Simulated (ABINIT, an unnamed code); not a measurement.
# AlAs (F-43m): G0W0 with ABINIT, start to end, part 2 of 3

Aim: the G0W0 gap of AlAs (F-43m) on LDA, step by step.

ABINIT 10.8.3.22 (patched build); LDA and many-body steps on it, plane waves. Known limits of the many-body steps: not at the basis limit; exchange with frozen shells missing; no spin-orbit coupling; coarse k mesh.

So far. Step 2 (Ground state): The gap is indirect, with the least direct gap 0.48 eV higher.

### 3. Bands along the symmetry lines

Level of this step: DFT, LDA, plane waves, norm-conserving pseudopotentials (ABINIT).

The cheap functional maps the bands first; the places of the edges decide which points the dearer methods must see.

run.abi reads:

```
acell 3*1.0 Angstrom
rprim 
  0.000000000000 2.830400000000 2.830400000000
  2.830400000000 0.000000000000 2.830400000000
  2.830400000000 2.830400000000 -0.000000000000
ntypat 2
znucl 13 33
natom 2
typat 1 2
xred 
  0.000000000000 0.000000000000 0.000000000000
  0.250000000000 0.250000000000 0.250000000000
pp_dirpath "pseudos"
pseudos "Al.upf, As.upf"
ecut 34
iscf -2
irdden 1
kptopt 0
nkpt 50
kpt 
  0.00000000 0.00000000 0.00000000
  -0.06250000 -0.06250000 0.00000000
  -0.12500000 -0.12500000 0.00000000
  -0.18750000 -0.18750000 0.00000000
  -0.25000000 -0.25000000 0.00000000
  -0.31250000 -0.31250000 0.00000000
  -0.37500000 -0.37500000 0.00000000
  -0.43750000 -0.43750000 0.00000000
  -0.50000000 -0.50000000 0.00000000
  -0.48437500 -0.48437500 0.03125000
  -0.46875000 -0.46875000 0.06250000
  -0.45312500 -0.45312500 0.09375000
  -0.43750000 -0.43750000 0.12500000
  -0.42187500 -0.42187500 0.15625000
  -0.40625000 -0.40625000 0.18750000
  -0.39062500 -0.39062500 0.21875000
  -0.37500000 -0.37500000 0.25000000
  -0.37500000 0.00000000 0.37500000
  -0.32812500 0.00000000 0.32812500
  -0.28125000 0.00000000 0.28125000
  -0.23437500 0.00000000 0.23437500
  -0.18750000 0.00000000 0.18750000
  -0.14062500 0.00000000 0.14062500
  -0.09375000 0.00000000 0.09375000
  -0.04687500 0.00000000 0.04687500
  0.00000000 0.00000000 0.00000000
  0.00000000 0.00000000 0.06250000
  0.00000000 0.00000000 0.12500000
  0.00000000 0.00000000 0.18750000
  0.00000000 0.00000000 0.25000000
  0.00000000 0.00000000 0.31250000
  0.00000000 0.00000000 0.37500000
  0.00000000 0.00000000 0.43750000
  -0.00000000 -0.00000000 0.50000000
  -0.06250000 -0.03125000 0.46875000
  -0.12500000 -0.06250000 0.43750000
  -0.18750000 -0.09375000 0.40625000
  -0.25000000 -0.12500000 0.37500000
  -0.31250000 -0.15625000 0.34375000
  -0.37500000 -0.18750000 0.31250000
  -0.43750000 -0.21875000 0.28125000
  -0.50000000 -0.25000000 0.25000000
  -0.50000000 -0.28125000 0.21875000
  -0.50000000 -0.31250000 0.18750000
  -0.50000000 -0.34375000 0.15625000
  -0.50000000 -0.37500000 0.12500000
  -0.50000000 -0.40625000 0.09375000
  -0.50000000 -0.43750000 0.06250000
  -0.50000000 -0.46875000 0.03125000
  -0.50000000 -0.50000000 0.00000000
istwfk *1
nband 16
nbdbuf 2
tolwfr 1e-08
nstep 40
prtwf 0
prtvol 0
indata_prefix "in"
outdata_prefix "out"
tmpdata_prefix "tmp"
```

Launch:

```console
abinit run.abi > log
```

Numbers of over 12 decimals in the logs are rounded to 6 here.

What it wrote:

```text
.Version 10.8.3.22 of ABINIT. v10.8.2 released Aug 2026.

 Symmetries : space group F-4 3 m (#216); Bravais cF (face-center cubic)
[... echo of the input left out ...]
== DATASET  1 ==================================================================
-   mpi_nproc: 1, omp_nthreads: -1 (-1 if OMP is not activated)

--- !DatasetInfo
iteration_state: {dtset: 1, }
dimensions: {natom: 2, nkpt: 50, mband: 16, nsppol: 1, nspinor: 1, nspden: 1, mpw: 2922, }
cutoff_energies: {ecut:  34.0, pawecutdg:  -1.0, }
electrons: {nelect:   1.80000000E+01, charge:   0.00000000E+00, occopt:   1.00000000E+00, tsmear:   1.00000000E-02, }

 Real(R)+Recip(G) space primitive vectors, cartesian coordinates (Bohr,Bohr^-1):
 R(1)=  0.0000000  5.3486808  5.3486808  G(1)= -0.0934810  0.0934810  0.0934810
 R(2)=  5.3486808  0.0000000  5.3486808  G(2)=  0.0934810 -0.0934810  0.0934810
 R(3)=  5.3486808  5.3486808  0.0000000  G(3)=  0.0934810  0.0934810 -0.0934810
 Unit cell volume ucvol=  3.0603426E+02 bohr^3
 Angles (23,13,12)=  6.00000000E+01  6.00000000E+01  6.00000000E+01 degrees

 getcut: wavevector=  0.0000  0.0000  0.0000  ngfft=  40  40  40
         ecut(hartree)=     34.000   => boxcut(ratio)=   2.01462

--- Pseudopotential description ------------------------------------------------
- Al Generated using ONCVPSP code by D. R. Hamann
- 13.00000   3.00000  180309                  znucl, zion, pspdat
12 -1012 2 -1 1854                            pspcod,pspxc,lmax,lloc,mmax
     nproj     2     2     2
  pspatm : epsatm=    0.57439143
         --- l  ekb(1:nproj) -->
             0    5.725870    0.726131
             1    6.190420    0.914022
             2   -4.229503   -0.925599
 pspatm: atomic psp has been read  and splines computed

- As Generated using ONCVPSP code by D. R. Hamann
- 33.00000  15.00000  180309                  znucl, zion, pspdat
12 -1012 2 -1 1326                            pspcod,pspxc,lmax,lloc,mmax
     nproj     2     2     2
  pspatm : epsatm=   28.05037194
         --- l  ekb(1:nproj) -->
[...]
pspatm: atomic psp has been read  and splines computed

--------------------------------------------------------------------------------

================================================================================
 prteigrs : about to open file out_EIG
 Non-SCF case, kpt    1 (  0.00000  0.00000  0.00000), residuals and eigenvalues=
  3.22E-09  6.04E-09  8.55E-09  3.09E-09  7.31E-09  4.17E-09  3.65E-09  5.68E-09
  8.54E-09  5.61E-09  1.56E-09  4.35E-09  8.80E-09  4.19E-09  6.04E-09  8.06E-08
 -1.1354E+00 -1.1354E+00 -1.1354E+00 -1.1350E+00 -1.1350E+00 -3.0167E-01
  1.3630E-01  1.3630E-01  1.3630E-01  2.0372E-01  2.9299E-01  2.9299E-01
  2.9299E-01  4.5370E-01  4.7043E-01  4.7043E-01
 Non-SCF case, kpt    2 ( -0.06250 -0.06250  0.00000), residuals and eigenvalues=
  5.43E-09  1.70E-09  2.46E-09  3.48E-09  9.03E-09  8.42E-09  5.98E-09  2.49E-09
[...]
-1.1353E+00 -1.1352E+00 -1.1352E+00 -1.1349E+00 -1.1348E+00 -2.9978E-01
[...]
3.0116E-01  4.4600E-01  4.6555E-01  4.7299E-01
 Non-SCF case, kpt    3 ( -0.12500 -0.12500  0.00000), residuals and eigenvalues=
[...]
3.2256E-01  4.0723E-01  4.8063E-01  4.9496E-01
[...]
Non-SCF case, kpt   49 ( -0.50000 -0.46875  0.03125), residuals and eigenvalues=
[...]
Non-SCF case, kpt   50 ( -0.50000 -0.50000  0.00000), residuals and eigenvalues=
[...]
-1.1355E+00 -1.1355E+00 -1.1354E+00 -1.1350E+00 -1.1349E+00 -2.3025E-01
 -6.3729E-02  5.6456E-02  5.6456E-02  1.8594E-01  2.1763E-01  5.1103E-01
[...]
--- !ResultsGS
iteration_state: {dtset: 1, }
comment   : Summary of ground state results
lattice_vectors:
- [  0.0000000,   5.3486808,   5.3486808, ]
- [  5.3486808,   0.0000000,   5.3486808, ]
- [  5.3486808,   5.3486808,  -0.0000000, ]
lattice_lengths: [   7.56418,    7.56418,    7.56418, ]
lattice_angles: [ 60.000,  60.000,  60.000, ] # degrees, (23, 13, 12)
lattice_volume:   3.0603426E+02
convergence: {deltae:  0.000E+00, res2:  0.000E+00, residm:  9.986E-09, diffor:  0.000E+00, }
etotal    :  -1.08364152E+02
entropy   :   0.00000000E+00
fermie    :   1.36295806E-01
cartesian_stress_tensor: null
pressure_GPa: null
xred      :
- [  0.0000E+00,   0.0000E+00,   0.0000E+00, Al]
- [  2.5000E-01,   2.5000E-01,   2.5000E-01, As]
cartesian_forces: null
force_length_stats: {min: null, max: null, mean: null, }

 Integrated electronic density in atomic spheres:
 ------------------------------------------------
 Atom  Sphere_radius  Integrated_density
[...]
================================================================================

 ----iterations are completed or convergence reached----

 Mean square residual over all n,k,spin=   52.727E-10; max=  99.863E-10
 reduced coordinates (array xred) for    2 atoms
       0.000000000000      0.000000000000      0.000000000000
       0.250000000000      0.250000000000      0.250000000000

 cartesian coordinates (angstrom) at end:
    1      0.000000     0.000000     0.000000
    2      1.415200     1.415200     1.415200
 length scales=  1.889726125908  1.889726125908  1.889726125908 bohr
              =  1.000000000000  1.000000000000  1.000000000000 angstroms
 prteigrs : about to open file out_EIG
 Eigenvalues (hartree) for nkpt=  50  k points:
 kpt#   1, nband= 16, wtk=  1.00000, kpt=  0.0000  0.0000  0.0000 (reduced coord)
[...]
kpt#   2, nband= 16, wtk=  1.00000, kpt= -0.0625 -0.0625  0.0000 (reduced coord)
[...]
kpt#   3, nband= 16, wtk=  1.00000, kpt= -0.1250 -0.1250  0.0000 (reduced coord)
[...]
kpt#  49, nband= 16, wtk=  1.00000, kpt= -0.5000 -0.4687  0.0313 (reduced coord)
[...]
kpt#  50, nband= 16, wtk=  1.00000, kpt= -0.5000 -0.5000  0.0000 (reduced coord)
  -1.13550   -1.13550   -1.13537   -1.13503   -1.13487   -0.23025   -0.06373    0.05646
   0.05646    0.18594    0.21763    0.51103    0.51103    0.56045    0.60131    0.60369

== END DATASET(S) ==============================================================
================================================================================

 -outvars: echo values of variables after computation  --------
            nband          16
             nkpt          50
          spgroup         216
 [... the other variables as echoed above ...]

 Calculation completed.
```

This step gave:

```yaml
gap: 1.351 eV
k_of_the_valence_top: 0, 0, 0
k_of_the_conduction_bottom: -0.5, -0.5, 0
least_direct_gap: 1.835 eV
```

The gap is 1.351 eV, as in the run before at this level.

The electronic bands at the labelled points (eV, zero at the top of the highest filled band):

| point | band 6 | band 7 | band 8 | band 9 | band 10 | band 11 | band 12 | band 13 |
| --- | --- | --- | --- | --- | --- | --- | --- | --- |
| Γ | -11.92 | 0.00 | 0.00 | 0.00 | 1.83 | 4.26 | 4.26 | 4.26 |
| X | -9.97 | -5.44 | -2.17 | -2.17 | 1.35 | 2.21 | 10.20 | 10.20 |
| U | -10.00 | -5.19 | -3.43 | -1.80 | 2.16 | 4.90 | 8.12 | 8.20 |
| jump to K | -10.00 | -5.19 | -3.43 | -1.80 | 2.16 | 4.90 | 8.12 | 8.20 |
| Γ | -11.92 | 0.00 | 0.00 | 0.00 | 1.83 | 4.26 | 4.26 | 4.26 |
| L | -10.51 | -5.59 | -0.82 | -0.82 | 2.01 | 4.66 | 4.66 | 7.60 |
| W | -9.94 | -5.10 | -3.19 | -2.84 | 4.26 | 5.57 | 5.62 | 6.00 |
| X | -9.97 | -5.44 | -2.17 | -2.17 | 1.35 | 2.21 | 10.20 | 10.20 |

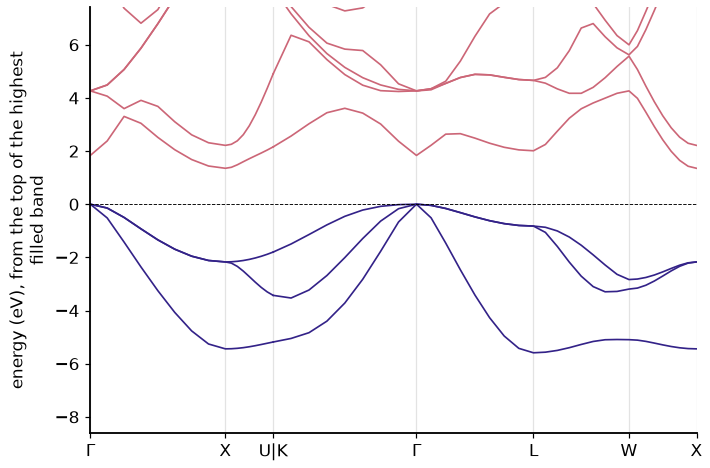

Electronic bands along the path; lines of filled and empty bands in two colours.

### 4. Empty states on the mesh, 4×4×4 mesh, 90 bands

The sums over transitions need many empty states on a uniform mesh; this step solves for them.

run.abi reads:

```
acell 3*1.0 Angstrom
rprim 
  0.000000000000 2.830400000000 2.830400000000
  2.830400000000 0.000000000000 2.830400000000
  2.830400000000 2.830400000000 -0.000000000000
ntypat 2
znucl 13 33
natom 2
typat 1 2
xred 
  0.000000000000 0.000000000000 0.000000000000
  0.250000000000 0.250000000000 0.250000000000
pp_dirpath "pseudos"
pseudos "Al.upf, As.upf"
ecut 34
ngkpt 4 4 4
nshiftk 1
shiftk 0 0 0
kptopt 1
chksymbreak 0
iscf -2
irdden 1
istwfk *1
nband 90
nbdbuf 8
tolwfr 1e-09
nstep 60
prtvol 0
indata_prefix "in"
outdata_prefix "out"
tmpdata_prefix "tmp"
```

Launch:

```console
abinit run.abi > log
```

What it wrote:

```text
.Version 10.8.3.22 of ABINIT. v10.8.2 released Aug 2026.

 Symmetries : space group F-4 3 m (#216); Bravais cF (face-center cubic)
[... echo of the input left out ...]
== DATASET  1 ==================================================================
-   mpi_nproc: 1, omp_nthreads: -1 (-1 if OMP is not activated)

--- !DatasetInfo
iteration_state: {dtset: 1, }
dimensions: {natom: 2, nkpt: 8, mband: 90, nsppol: 1, nspinor: 1, nspden: 1, mpw: 2914, }
cutoff_energies: {ecut:  34.0, pawecutdg:  -1.0, }
electrons: {nelect:   1.80000000E+01, charge:   0.00000000E+00, occopt:   1.00000000E+00, tsmear:   1.00000000E-02, }

 Real(R)+Recip(G) space primitive vectors, cartesian coordinates (Bohr,Bohr^-1):
 R(1)=  0.0000000  5.3486808  5.3486808  G(1)= -0.0934810  0.0934810  0.0934810
 R(2)=  5.3486808  0.0000000  5.3486808  G(2)=  0.0934810 -0.0934810  0.0934810
 R(3)=  5.3486808  5.3486808  0.0000000  G(3)=  0.0934810  0.0934810 -0.0934810
 Unit cell volume ucvol=  3.0603426E+02 bohr^3
 Angles (23,13,12)=  6.00000000E+01  6.00000000E+01  6.00000000E+01 degrees

 getcut: wavevector=  0.0000  0.0000  0.0000  ngfft=  40  40  40
         ecut(hartree)=     34.000   => boxcut(ratio)=   2.01462

--- Pseudopotential description ------------------------------------------------
- Al Generated using ONCVPSP code by D. R. Hamann
- 13.00000   3.00000  180309                  znucl, zion, pspdat
12 -1012 2 -1 1854                            pspcod,pspxc,lmax,lloc,mmax
     nproj     2     2     2
  pspatm : epsatm=    0.57439143
         --- l  ekb(1:nproj) -->
             0    5.725870    0.726131
             1    6.190420    0.914022
             2   -4.229503   -0.925599
 pspatm: atomic psp has been read  and splines computed

- As Generated using ONCVPSP code by D. R. Hamann
- 33.00000  15.00000  180309                  znucl, zion, pspdat
12 -1012 2 -1 1326                            pspcod,pspxc,lmax,lloc,mmax
     nproj     2     2     2
  pspatm : epsatm=   28.05037194
         --- l  ekb(1:nproj) -->
[...]
pspatm: atomic psp has been read  and splines computed

--------------------------------------------------------------------------------

================================================================================
 prteigrs : about to open file out_EIG
 Non-SCF case, kpt    1 (  0.00000  0.00000  0.00000), residuals and eigenvalues=
  1.89E-10  6.47E-10  2.54E-10  1.21E-10  2.54E-10  7.99E-10  8.69E-11  3.05E-10
  8.74E-10  8.96E-10  9.70E-11  1.33E-10  9.39E-10  8.85E-10  9.07E-11  4.47E-10
  7.64E-11  1.31E-10  7.03E-10  7.98E-10  1.21E-10  4.84E-10  8.99E-10  1.69E-10
[...]
1.87E-05  1.46E-04
 -1.1354E+00 -1.1354E+00 -1.1354E+00 -1.1350E+00 -1.1350E+00 -3.0167E-01
  1.3630E-01  1.3630E-01  1.3630E-01  2.0372E-01  2.9299E-01  2.9299E-01
  2.9299E-01  4.5370E-01  4.7043E-01  4.7043E-01  5.5365E-01  5.5365E-01
[...]
2.9084E+00  2.9084E+00  2.9084E+00  2.9802E+00  2.9802E+00  2.9802E+00
  2.9905E+00  2.9905E+00  3.0442E+00  3.0442E+00  3.0443E+00  3.0611E+00
 prteigrs : prtvol=0 or 1, do not print more k-points.

--- !ResultsGS
iteration_state: {dtset: 1, }
comment   : Summary of ground state results
lattice_vectors:
- [  0.0000000,   5.3486808,   5.3486808, ]
- [  5.3486808,   0.0000000,   5.3486808, ]
- [  5.3486808,   5.3486808,  -0.0000000, ]
lattice_lengths: [   7.56418,    7.56418,    7.56418, ]
lattice_angles: [ 60.000,  60.000,  60.000, ] # degrees, (23, 13, 12)
lattice_volume:   3.0603426E+02
convergence: {deltae:  0.000E+00, res2:  0.000E+00, residm:  9.962E-10, diffor:  0.000E+00, }
etotal    :  -1.08364152E+02
entropy   :   0.00000000E+00
fermie    :   1.36295806E-01
cartesian_stress_tensor: null
pressure_GPa: null
xred      :
- [  0.0000E+00,   0.0000E+00,   0.0000E+00, Al]
- [  2.5000E-01,   2.5000E-01,   2.5000E-01, As]
cartesian_forces: null
force_length_stats: {min: null, max: null, mean: null, }

 Integrated electronic density in atomic spheres:
 ------------------------------------------------
 Atom  Sphere_radius  Integrated_density
[...]
================================================================================

 ----iterations are completed or convergence reached----

 Mean square residual over all n,k,spin=   46.556E-11; max=  99.617E-11
 reduced coordinates (array xred) for    2 atoms
       0.000000000000      0.000000000000      0.000000000000
       0.250000000000      0.250000000000      0.250000000000

 cartesian coordinates (angstrom) at end:
    1      0.000000     0.000000     0.000000
    2      1.415200     1.415200     1.415200
 length scales=  1.889726125908  1.889726125908  1.889726125908 bohr
              =  1.000000000000  1.000000000000  1.000000000000 angstroms
 prteigrs : about to open file out_EIG
 Eigenvalues (hartree) for nkpt=   8  k points:
 kpt#   1, nband= 90, wtk=  0.01563, kpt=  0.0000  0.0000  0.0000 (reduced coord)
[...]
2.61986    2.75124    2.75124    2.75124    2.75196    2.75196    2.90838    2.90838
   2.90838    2.98024    2.98024    2.98024    2.99050    2.99050    3.04423    3.04423
   3.04426    3.06113
 prteigrs : prtvol=0 or 1, do not print more k-points.

== END DATASET(S) ==============================================================
================================================================================

 -outvars: echo values of variables after computation  --------
            nband          90
             nkpt           8
          spgroup         216
 [... the other variables as echoed above ...]

 Calculation completed.
```

Numbers from this step:

| Quantity | Value |
| --- | --- |
| gap | 1.351 eV |
| k of the valence top | 0, 0, 0 |
| k of the conduction bottom | 0.5, 0.5, 0 |
| least direct gap | 1.835 eV |
| k points computed | 8 |
| lowest point of the top converged band, above the valence top | 70.1548 eV |

On this mesh the gap is 1.351 eV.

### 5. Screening, 4×4×4 mesh, 82 bands, screening to 176.9 eV

The RPA dielectric matrix is built and inverted for each q.

This step: RPA screening on LDA, plane waves, norm-conserving pseudopotentials.

run.abi, as its differences from that of step 4:

```diff
@@ -20,10 +20,11 @@
 chksymbreak 0
-iscf -2
-irdden 1
 istwfk *1
-nband 90
-nbdbuf 8
-tolwfr 1e-09
-nstep 60
-prtvol 0
+occopt 1
+irdwfk 1
+optdriver 3
+nband 82
+ecuteps 6.5
+inclvkb 2
+awtr 1
+symchi 1
 indata_prefix "in"
```

Launch:

```console
abinit run.abi > log
```

What it wrote:

```text
.Version 10.8.3.22 of ABINIT. v10.8.2 released Aug 2026.

 Symmetries : space group F-4 3 m (#216); Bravais cF (face-center cubic)
[... echo of the input left out ...]
== DATASET  1 ==================================================================
-   mpi_nproc: 1, omp_nthreads: -1 (-1 if OMP is not activated)

--- !DatasetInfo
iteration_state: {dtset: 1, }
dimensions: {natom: 2, nkpt: 8, mband: 82, nsppol: 1, nspinor: 1, nspden: 1, mpw: 2914, }
cutoff_energies: {ecut:  34.0, pawecutdg:  -1.0, }
electrons: {nelect:   1.80000000E+01, charge:   0.00000000E+00, occopt:   1.00000000E+00, tsmear:   1.00000000E-02, }

 SCREENING: Calculation of the susceptibility and dielectric matrices

 Based on a program developped by R.W. Godby, V. Olevano, G. Onida, and L. Reining.
 Incorporated in ABINIT by V. Olevano, G.-M. Rignanese, and M. Torrent.
.Using double precision arithmetic ; gwpc =  8

[... cell and pseudopotentials left out ...]
--------------------------------------------------------------------------------

 ==== K-mesh for the wavefunctions ====
 Number of points in the irreducible wedge :     8
[... list of points left out ...]
 Together with 24 symmetry operations and time-reversal symmetry
 yields    64 points in the full Brillouin Zone.

 ==== Q-mesh for the screening function ====
 Number of points in the irreducible wedge :     8
[... list of points left out ...]
 Together with 24 symmetry operations and time-reversal symmetry
 yields    64 points in the full Brillouin Zone.

 setmesh: FFT mesh size selected  =    30x   30x   30
          total number of points  =        27000

 vcoul_init : cutoff-mode = AUXILIARY_FUNCTION
 q-points for optical limit:   1
     1)      0.000010    0.000020    0.000030

- screening: taking advantage of time-reversal symmetry
- Maximum band index for partially occupied states nbvw = 9
- Remaining bands to be divided among processors   nbcw = 73
- Number of bands treated by each node ~73

 Number of electrons calculated from density =   18.0000; Expected =   18.0000
 average of density, n =  0.058817
 r_s =    1.5952
 omega_plasma =   23.3941 [eV]

 calculating chi0 at frequencies [eV] :
  1    0.000000E+00    0.000000E+00
  2    0.000000E+00    2.339413E+01

--------------------------------------------------------------------------------
  q-point number  1        q = ( 0.000000, 0.000000, 0.000000) [r.l.u.]
--------------------------------------------------------------------------------
[... chi0 elements left out ...]
 For q-point:  0.000010 0.000020 0.000030
  dielectric constant =  15.6747
  dielectric constant without local fields =  17.5485

  Average fulfillment of the sum rule on Im[epsilon] for q-point    1 :     56.45  [%]
[... wings left out ...]
  q-point number  2        q = ( 0.250000, 0.000000, 0.000000) [r.l.u.]
--------------------------------------------------------------------------------
[... chi0 elements left out ...]
  Average fulfillment of the sum rule on Im[epsilon] for q-point    2 :     66.14  [%]

 [... 6 further q-points ...]
```

Numbers from this step:

| Quantity | Value |
| --- | --- |
| ε∞ with local fields, on this mesh, along the program's q direction | 15.67 |
| the same without local fields | 17.55 |
| plasma frequency | 23.39 eV |
| plane waves in the screening matrix | 259 |

Local fields lower ε∞ by 11 %. On a Γ-centred mesh this coarse the value itself is usually too large, while a short band sum pulls it down.

(Continued in part 3 of 3.)

[Paths, hosts, dates, memory and timing lines, banners, echoed tables and standing remarks are left out of the program output.]

[Logs are printed without paths, hosts, clocks, repeated set-up lines and the standing remarks that a program may print on its own settings, such as how far it seeks lower states.]

[Runs of the session that timed out or met a known fault of the program may be left out.]

[Hosts, paths, dates, database ids (printed as entryN), source tags and the programs' standing remarks are cut or masked in the printed files.]

[G0W0 gaps are taken among the corrected bands and points alone; a level outside them can change the order at an edge.]

[Where the unnamed code stands beside ABINIT at settings called matched, ABINIT's density can come from a denser mesh and the files from another edition; pairs whose starting gaps differed by over 0.03 eV were left out, so agreement reads better than it is.]
